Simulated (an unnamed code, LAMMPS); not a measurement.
# How settings change the result for amorphous 62In2O3-38SiO2 (mol %) (89 atoms)

Aim: see how far forces, energy, pressure and gap of amorphous 62In2O3-38SiO2 (mol %) (89 atoms) move when the settings change, and what each change costs. A setting counts as converged where the r.m.s. difference of forces stays under 1 % of the r.m.s. force.

Main program and level: unnamed code; Kohn-Sham DFT, PBE, PAW (set soft_2), plane waves.

### Step 1. The starting structure

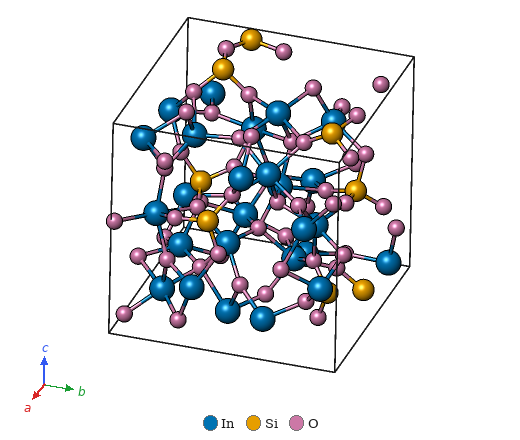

The starting structure, seen slightly off an axis (indium blue, silicon orange, oxygen pink). Bonds to atoms that aren't drawn are left out. Some periodic images of atoms are drawn too.

The cell holds 89 atoms: 26 In, 8 Si and 55 O. Its edges and angles: a = 10.817 Å, b = 10.817 Å, c = 10.817 Å, α = 90.0°, β = 90.0°, γ = 90.0°. 89 atoms (26 Sc, 8 Si, 55 O) placed at random at 3.2 g/cm³, melted at 5000 K for 10 ps at fixed volume with the Morse and Coulomb pair potential with partial charges (Pedone, Malavasi, Menziani, Cormack and Segre, J. Phys. Chem. B 110, 11780 (2006)). Quenched from 5000 K to 300 K at 50 K/ps and fixed volume, held 10 ps at zero pressure, then minimised at fixed cell. Then Sc was replaced by In and the cell scaled by 1.031 (the potential has no terms for the new elements, so the cell is a start for a DFT relaxation).

Limits known from the start: The quench rate of 50 K/ps is orders of magnitude faster than experiment, which tends to freeze in extra defects. The starting topology of bonds comes from the classical model, and needn't be the one that DFT or experiment would give. The Brillouin zone is sampled at Γ only, in a cell whose shortest periodic width is 11 Å.

### Step 2. Making the structure

A classical potential makes the cell.

This step: classical MD, Morse and Coulomb pair potential with partial charges (Pedone, Malavasi, Menziani, Cormack and Segre, J. Phys. Chem. B 110, 11780 (2006)) (LAMMPS 22 Jul 2025 - Update 4).

Contents of in.lmp:

```
# melt-quench of Sc26Si8O55
units metal
atom_style charge
boundary p p p
region box block 0 10.5643 0 10.5643 0 10.5643
create_box 3 box
mass 1 44.9559   # Sc
mass 2 28.0850   # Si
mass 3 15.9990   # O
create_atoms 1 random 26 646084 NULL overlap 1.5 maxtry 2000
create_atoms 2 random 8 646091 NULL overlap 1.5 maxtry 2000
create_atoms 3 random 55 646098 NULL overlap 1.5 maxtry 2000
pair_style hybrid/overlay pedone 5.5 coul/long 8.0
pair_coeff * * coul/long
pair_coeff 1 3 pedone 0.000333 3.144445 3.200000 2.6   # Sc-O
pair_coeff 2 3 pedone 0.340554 2.006700 2.100000 1   # Si-O
pair_coeff 3 3 pedone 0.042395 1.379316 3.618701 22   # O-O
set type 1 charge 1.8
set type 2 charge 2.4
set type 3 charge -1.2
kspace_style pppm 1.0e-4
neigh_modify delay 0 every 1 check yes
thermo_style custom step time temp pe press density
thermo_modify norm yes
timestep 0.002
thermo 100
min_style cg
minimize 1e-4 1e-4 200 2000
reset_timestep 0
velocity all create 5000 646085 mom yes dist gaussian
fix lim all nve/limit 0.05
fix lan all langevin 5000 5000 0.2 646086 zero yes
thermo 500
run 1000 post no
# [... 10 lines left out ...]
thermo 1666
fix md all npt temp 300 300 0.2 iso 0 0 2
run 5000 post no
unfix md
thermo 100
min_style cg
minimize 0 1e-3 2000 20000
write_dump all custom glass.dump id type xs ys zs modify sort id
```

The run is started by

```bash
$ lmp -in in.lmp -log none -nocite
```

Numbers of over 12 decimals in the logs are rounded to 6 here.

Log:

```text
LAMMPS (22 Jul 2025 - Update 4)
Created orthogonal box = (0 0 0) to (10.5643 10.5643 10.5643)
Created 26 atoms
Created 8 atoms
Created 55 atoms
PPPM initialization ...
  G vector (1/distance) = 0.3852853
  grid = 12 12 12
  estimated relative force accuracy = 4.8377065e-05
   Step          Time           Temp          PotEng         Press         Density
         0   0              0              0.39552257     1191827.8      3.2019734
        96   0.192          0             -12.924818     -4317.9091      3.2019734
96 steps with 89 atoms
Minimization stats:
  Stopping criterion = energy tolerance
  Energy initial, next-to-last, final =
     0.395522572243554  -12.9236608396975  -12.9248183107756
  Force two-norm initial, final = 347.36535 1.6793444
  Iterations, force evaluations = 96 128
   Step          Time           Temp          PotEng         Press         Density
[... 12 lines left out ...]
[... 1 line left out ...]
5000 steps with 89 atoms
   Step          Time           Temp          PotEng         Press         Density
[... 12 lines left out ...]
47000 steps with 89 atoms
   Step          Time           Temp          PotEng         Press         Density
[... 3 lines left out ...]
     56644   113.288        314.69529     -13.017984     -6759.123       3.224497
     58000   116            318.0042      -13.01264      -7192.2515      3.2686682
5000 steps with 89 atoms
   Step          Time           Temp          PotEng         Press         Density
     58000   116            318.0042      -13.01264      -7191.927       3.2686682
     58017   116.034        318.0042      -13.05409      -2212.6152      3.2686682
17 steps with 89 atoms
Minimization stats:
  Stopping criterion = linesearch alpha is zero
  Energy initial, next-to-last, final =
     -13.0126397584108  -13.0540903055445  -13.0540903055445
  Force two-norm initial, final = 11.752495 0.4023131
  Iterations, force evaluations = 17 67
```

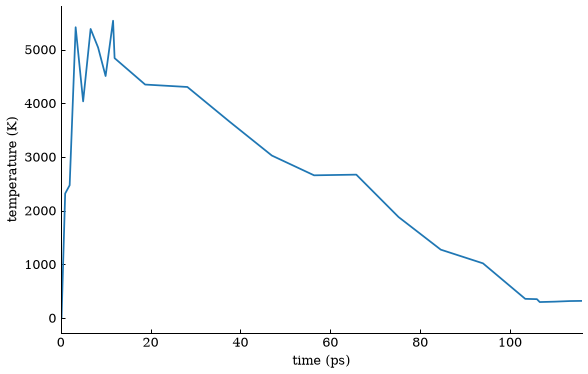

Temperature, plotted against time.

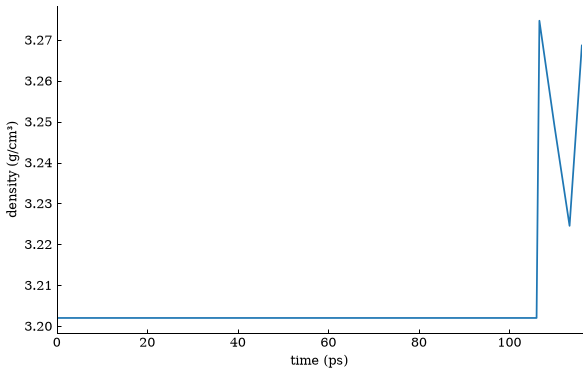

Density, plotted against time.

### Step 3. Plane-wave single point

The first run fixes the reference, at a cutoff of 420 eV.

Contents of input.yaml:

```yaml
crystal:
  lattice:
    - [10.8172, 0.0, 0.0]
    - [0.0, 10.8172, 0.0]
    - [0.0, 0.0, 10.8172]
  atoms:
    - { symbol: In, position: [0.65209, 0.40333, 0.3303] }
    - { symbol: In, position: [0.44516, 0.63244, 0.19471] }
    - { symbol: In, position: [0.48935, 0.14344, 0.19086] }
    - { symbol: In, position: [0.43449, 0.54544, 0.86498] }
    - { symbol: In, position: [0.25732, 0.38234, 0.67116] }
    - { symbol: In, position: [0.10769, 0.60049, 0.3882] }
    - { symbol: In, position: [0.67386, 0.41783, 0.01973] }
    - { symbol: In, position: [0.97484, 0.35348, 0.27265] }
    - { symbol: In, position: [0.95836, 0.55503, 0.82002] }
    - { symbol: In, position: [0.0171, 0.91128, 0.01052] }
    - { symbol: In, position: [0.14683, 0.58841, 0.05771] }
    - { symbol: In, position: [0.30953, 0.36921, 0.28446] }
    - { symbol: In, position: [0.40281, 0.54991, 0.50151] }
    - { symbol: In, position: [0.77952, 0.16041, 0.13249] }
    - { symbol: In, position: [0.94546, 0.83383, 0.62519] }
    - { symbol: In, position: [0.02815, 0.12327, 0.67461] }
    - { symbol: In, position: [0.93099, 0.90563, 0.34576] }
    - { symbol: In, position: [0.3453, 0.04434, 0.74065] }
    - { symbol: In, position: [0.58738, 0.22819, 0.78002] }
    - { symbol: In, position: [0.64488, 0.78876, 0.48348] }
    - { symbol: In, position: [0.19964, 0.07097, 0.26713] }
    - { symbol: In, position: [0.86355, 0.63353, 0.1178] }
    - { symbol: In, position: [0.67828, 0.58508, 0.70408] }
    - { symbol: In, position: [0.79576, 0.13246, 0.4939] }
    - { symbol: In, position: [0.23001, 0.72538, 0.75555] }
    - { symbol: In, position: [0.80865, 0.07354, 0.84826] }
    - { symbol: Si, position: [0.02858, 0.28982, 0.96304] }
    - { symbol: Si, position: [0.58154, 0.83248, 0.89671] }
    - { symbol: Si, position: [0.94926, 0.40973, 0.58637] }
    - { symbol: Si, position: [0.32256, 0.85857, 0.49696] }
    - { symbol: Si, position: [0.48526, 0.22729, 0.50615] }
    - { symbol: Si, position: [0.66658, 0.85337, 0.18461] }
    - { symbol: Si, position: [0.31867, 0.26102, 0.96332] }
    - { symbol: Si, position: [0.32917, 0.90343, 0.03655] }
    - { symbol: O, position: [0.05747, 0.44272, 0.94851] }
    - { symbol: O, position: [0.16916, 0.22476, 0.97876] }
    - { symbol: O, position: [0.33612, 0.57587, 0.68543] }
    - { symbol: O, position: [0.43668, 0.89407, 0.92072] }
    - { symbol: O, position: [0.6281, 0.27846, 0.17993] }
    - { symbol: O, position: [0.27356, 0.8829, 0.65176] }
    - { symbol: O, position: [0.5893, 0.60058, 0.53027] }
    - { symbol: O, position: [0.26978, 0.53812, 0.19517] }
    - { symbol: O, position: [0.41313, 0.16376, 0.88553] }
    - { symbol: O, position: [0.95955, 0.4626, 0.4443] }
    - { symbol: O, position: [0.20243, 0.9214, 0.95531] }
    - { symbol: O, position: [0.07109, 0.43741, 0.67686] }
    - { symbol: O, position: [0.97303, 0.00603, 0.52131] }
    - { symbol: O, position: [0.56051, 0.70221, 0.81909] }
    - { symbol: O, position: [0.51794, 0.53324, 0.04267] }
    - { symbol: O, position: [0.23072, 0.4573, 0.45062] }
    - { symbol: O, position: [0.14712, 0.25707, 0.27551] }
    - { symbol: O, position: [0.77042, 0.75113, 0.63346] }
    - { symbol: O, position: [0.86354, 0.02297, 0.02742] }
    - { symbol: O, position: [0.85058, 0.20187, 0.31391] }
    - { symbol: O, position: [0.631, 0.00443, 0.18159] }
    - { symbol: O, position: [0.32228, 0.37918, 0.86608] }
    - { symbol: O, position: [0.9659, 0.22086, 0.84414] }
    - { symbol: O, position: [0.47516, 0.48131, 0.3273] }
    - { symbol: O, position: [0.63352, 0.80336, 0.04065] }
    - { symbol: O, position: [0.36992, 0.28359, 0.10482] }
    - { symbol: O, position: [0.63058, 0.26008, 0.46373] }
    - { symbol: O, position: [0.47058, 0.86281, 0.51431] }
    - { symbol: O, position: [0.96272, 0.96603, 0.77775] }
    - { symbol: O, position: [0.21278, 0.18163, 0.68708] }
    - { symbol: O, position: [0.75605, 0.49623, 0.19987] }
    - { symbol: O, position: [0.00131, 0.75374, 0.44525] }
    - { symbol: O, position: [0.00499, 0.71747, 0.01065] }
    - { symbol: O, position: [0.66272, 0.94184, 0.84115] }
    - { symbol: O, position: [0.8049, 0.54854, 0.94267] }
    - { symbol: O, position: [0.58458, 0.76308, 0.27921] }
    - { symbol: O, position: [0.93752, 0.28429, 0.08537] }
    - { symbol: O, position: [0.05826, 0.95557, 0.20476] }
    - { symbol: O, position: [0.41556, 0.20317, 0.36847] }
    - { symbol: O, position: [0.47686, 0.13328, 0.62496] }
    - { symbol: O, position: [0.9383, 0.26148, 0.56807] }
    - { symbol: O, position: [0.27319, 0.6459, 0.92284] }
    - { symbol: O, position: [0.28517, 0.714, 0.45351] }
    - { symbol: O, position: [0.5862, 0.42696, 0.80076] }
    - { symbol: O, position: [0.34232, 0.0284, 0.13068] }
    - { symbol: O, position: [0.01994, 0.54676, 0.21036] }
    - { symbol: O, position: [0.73809, 0.14752, 0.68334] }
    - { symbol: O, position: [0.42593, 0.35384, 0.56897] }
    - { symbol: O, position: [0.74986, 0.94635, 0.42409] }
    - { symbol: O, position: [0.81384, 0.80658, 0.20846] }
    - { symbol: O, position: [0.34915, 0.7903, 0.13039] }
    - { symbol: O, position: [0.26354, 0.96365, 0.41182] }
    - { symbol: O, position: [0.04397, 0.70102, 0.72794] }
    - { symbol: O, position: [0.69884, 0.22535, 0.9444] }
    - { symbol: O, position: [0.84183, 0.48068, 0.67075] }
kpoints:
  mp_grid: { grid: [1, 1, 1] }
hamiltonian:
  xc: pbe
scf:
  occupations: { method: fermi_dirac, width: 0.025 }
output:
  forces: true
  stress: true
  populations: intrinsic
  dos:
    method: { smearing: { sigma: 0.1 } }
    de: 0.1
    projected: { site_lists: { In: [In], O: [O], Si: [Si] } }
  eigenvalues: true
  bader: true
  write_density: true
  write_potential: true
  volumetric_format: npy
  elf: true
```

The run is started by

```bash
$ dft run input.yaml --threads 4 --pin off --max-ram 8192MiB --backend cpu --events-out ev --progress --plain --runs-dir out
```

Log:

```text
Engine: dft, x86_64-unknown-linux-gnu
Pseudopotentials: kind: paw
Pseudopotential: In, paw, valence charge 13, recommended cutoff 420 eV (normal), In.paw
Pseudopotential: Si, paw, valence charge 4, recommended cutoff 420 eV (normal), Si.paw
Pseudopotential: O, paw, valence charge 6, recommended cutoff 420 eV (normal), O.paw
[... 5 lines on functional and potentials left out ...]
Crystal: 89 atoms, lattice volume = 1265.740 Å³
Basis set: ecut = 420 eV, 24837 PW (Γ), exchange–correlation on 150×150×150 points (8 copies of the dense FFT grid, shifted against one another)
Bands: 439, of which v1, the nominal top of the filled ones, is band 350 counted from 1 (349 counted from 0)
Symmetry: 1 space group operations
Space group: P1 (ITA 1), of the structure as read, at distance tolerance 1.1e-4 Å
k-points: 1
[... 7 lines on functional and potentials left out ...]
Initial density: superposition of atomic densities (neutral atoms: chi_scale 0, normalization atom), corrected by the library's trained network
Initial wavefunctions: pseudopotential atomic-orbital guess
Functional: x = pbe(κ = 0.804, μ = 0.219515), c = pbe(β = 0.066725)
SCF iter   1: F=—  HF=-181856.569022 eV  |F-HF|=—  |Δ(HF+E_count)|=         —  Δρ=2.60e-3  dr2=9.29e-2  ethr=1.77e-3  ⟨swp⟩=6.0  Hψ=1873  notcnv=0  defer=11
preconditioner: auto → Resta (q_TF=auto, 2.472 Å⁻¹)  ε∞=4.1  [insulator: Δε(μ)=0.757 eV  Ē_g=15.698 eV  σ=0.025 eV  W_gap=1.00  n_scr=340 (ndim 8)  ℏωp=27.6 eV  f_vac=0.089  D(μ)=0.00/eV (n_scr^D=0)  ε∞_Penn≈4.1]
SCF iter   2: F=—  HF=-181856.561542 eV  |F-HF|=—  |Δ(HF+E_count)|=   7.48e-3  Δρ=1.43e-3  dr2=2.11e-2  ethr=1.33e-5  ⟨swp⟩=2.0  Hψ=671  notcnv=0  defer=84
SCF iter   3: F=—  HF=-181856.561859 eV  |F-HF|=—  |Δ(HF+E_count)|=   3.18e-4  Δρ=6.41e-4  dr2=7.28e-3  ethr=3.01e-6  ⟨swp⟩=2.0  Hψ=668  notcnv=0  defer=84
SCF iter   4: F=—  HF=-181856.561679 eV  |F-HF|=—  |Δ(HF+E_count)|=   1.80e-4  Δρ=2.35e-4  dr2=8.23e-4  ethr=1.04e-6  ⟨swp⟩=2.0  Hψ=665  notcnv=0  defer=84
SCF iter   5: F=—  HF=-181856.561680 eV  |F-HF|=—  |Δ(HF+E_count)|=   1.35e-6  Δρ=1.32e-4  dr2=2.40e-4  ethr=1.18e-7  ⟨swp⟩=2.0  Hψ=669  notcnv=0  defer=84
SCF iter   6: F=—  HF=-181856.561772 eV  |F-HF|=—  |Δ(HF+E_count)|=   9.19e-5  Δρ=4.55e-5  dr2=3.23e-5  ethr=3.43e-8  ⟨swp⟩=2.0  Hψ=667  notcnv=0  defer=84
SCF iter   7: F=—  HF=-181856.560027 eV  |F-HF|=—  |Δ(HF+E_count)|=   1.74e-3  Δρ=2.96e-5  dr2=1.09e-5  ethr=4.62e-9  ⟨swp⟩=2.0  Hψ=788  notcnv=0  defer=84
SCF iter   8: F=—  HF=-181856.560029 eV  |F-HF|=—  |Δ(HF+E_count)|=   1.84e-6  Δρ=9.35e-6  dr2=1.28e-6  ethr=1.56e-9  ⟨swp⟩=2.0  Hψ=701  notcnv=0  defer=84
SCF iter   9: F=—  HF=-181856.560031 eV  |F-HF|=—  |Δ(HF+E_count)|=   1.37e-6  Δρ=7.77e-6  dr2=7.39e-7  ethr=1.83e-10  ⟨swp⟩=2.0  Hψ=703  notcnv=0  defer=84
SCF iter  10: F=-181856.560031 eV  HF=-181856.560031 eV  |F-HF|=3.90e-8  |Δ(HF+E_count)|=   3.70e-8  Δρ=1.76e-6  dr2=4.76e-8  ethr=1.43e-11  ⟨swp⟩=14.0  Hψ=3619  notcnv=0
SCF 1 converged in 10 iterations: F = -181856.560031 eV  dr2 = 4.76e-8
  greatest PAW one-centre occupation: 0.991 electrons in one spin orbital (limit 2), on the In atom at site 12 (counted from 0), in its partial waves of l = 2
SCF converged after 10 iterations
Free energy (F): -181856.560031 eV
Harris-Foulkes:  -181856.560031 eV  (|F-HF|=3.90e-8)
Internal energy: -181856.560029 eV  (E = F + TS)
E sigma→0 (E₀):  -181856.560030 eV
Entropy (-TS):   -0.000001 eV (-0.000 meV/atom)
Fermi energy:    6.762723 eV
--- Per-component energies (eV) ---
  E_band       = -1670.361814
  E_kinetic    = 16341.332269
  E_local      = -55314.735519  (includes V_loc(G=0)·N_el)
  E_nonlocal   = 12479.145012
  E_hartree    = 21500.971714
  E_xc         = -10039.788703
  E_vxc        = -8069.022682  (∫ρ·V_xc dr)
  E_paw        = -120984.215269  (= ΣΔE_a)
  E_vpaw       = -10109.154697  (= ΣTr[D̂ρ^β])
  E_aug_tail   = 0.135243  (compensation charges beyond the density's cutoff)
  E_ewald      = -45839.404778
  E_smearing   = -0.000001  (= −TS)
  E_closure    = -0.000000  (closes the sum)
  Σ components = -181856.560031   (vs F -181856.560031, Δ=0.00e0)
--- Forces (eV/Å), atoms counted from 1 ---
  atom   1  In     0.09324867     0.08669612     0.10118078
  atom   2  In     0.26288875     1.00142478    -0.89372204
  atom   3  In     0.15352449    -0.72673393    -0.31215815
  atom   4  In    -0.01609336    -0.12027919     0.82534277
  atom   5  In    -0.72021167    -0.84281898     0.21063048
  atom   6  In     0.21351157     0.68670233     0.49166158
  atom   7  In    -0.22625159     0.14862877    -0.60171412
  atom   8  In    -0.05606499    -0.38695274     0.00642960
  atom   9  In     0.13045323    -0.30523252     0.03702869
  atom  10  In     0.19875258     0.46867812     0.14754266
  atom  11  In     0.87390558    -0.06676501    -0.02789995
  atom  12  In    -0.73198361    -0.01961956     0.01205789
  atom  13  In     0.37909235     1.13818671     0.11548984
  atom  14  In     0.49477164    -0.77902807     0.07135510
[...]
atom  88  O     -0.17647675     0.29976368     0.32438678
  atom  89  O      0.36369830    -0.29379068    -0.12575073
  max |Σ_I F_I| component: 2.95e-5 eV/Å
--- Stress (GPa, compression-positive) ---
       -0.121638       0.691917       0.393450
        0.691917      -3.780973      -1.016829
        0.393451      -1.016829      -3.592545
  P = ⅓ Tr σ = -2.4984 GPa (-24.984 kbar)
--- Band table (eV) ---
  k-point 0: bands = ["-12.8629", "-12.6873", "-12.5068", "-12.4808", [... 423 levels ...], "15.6520", "15.7046", "15.7947", "15.8350", "15.8894", "15.9154", "15.9315", "16.0603", "16.0833", "16.1326", "16.1806", "16.2622"]
--- intrinsic populations: 89 sites ---
  site symbol       q [e]
     0     In     11.7911
     1     In     11.7832
     2     In     11.7563
[...]
88      O      6.8224
  spilling = 0.000000 (of n_electrons = 700.000000)
--- Bader charges: 89 sites ---
  site symbol  charge [e]  shift [e]
     0     In      1.8149     0.0028
     1     In      1.8927     0.0014
     2     In      1.8966     0.0019
[...]
88      O     -1.4502     0.0019
  estimated error of the sums over rays = 5.2e-4 e
```

The job ended after 3.6 min (4 threads of Intel Xeon Platinum 8488C (Sapphire Rapids), shared host; peak memory 2 GiB; 14 min of CPU time).

The run gave:

```yaml
free_energy: -181856.5600 eV
free_energy_per_atom: -2043.3321 eV/atom
scf_cycles: 10
pressure: -2.498 GPa
r_m_s_force_component: 0.3684 eV/Å
longest_force: 1.78 eV/Å
fermi_energy: 6.763 eV
spacing_of_highest_filled_and_lowest_empty_level: 0.6961 eV
```

The r.m.s. force component of 0.37 eV/Å and the pressure of -2.5 GPa set the scale for the differences below.

(Continued in part 2 of 3.)

[Logs are printed without paths, hosts, clocks, repeated set-up lines and the standing remarks that a program may print on its own settings, such as how far it seeks lower states.]

[Hosts, paths, dates, database ids (printed as entryN), source tags and the programs' standing remarks are cut or masked in the printed files.]
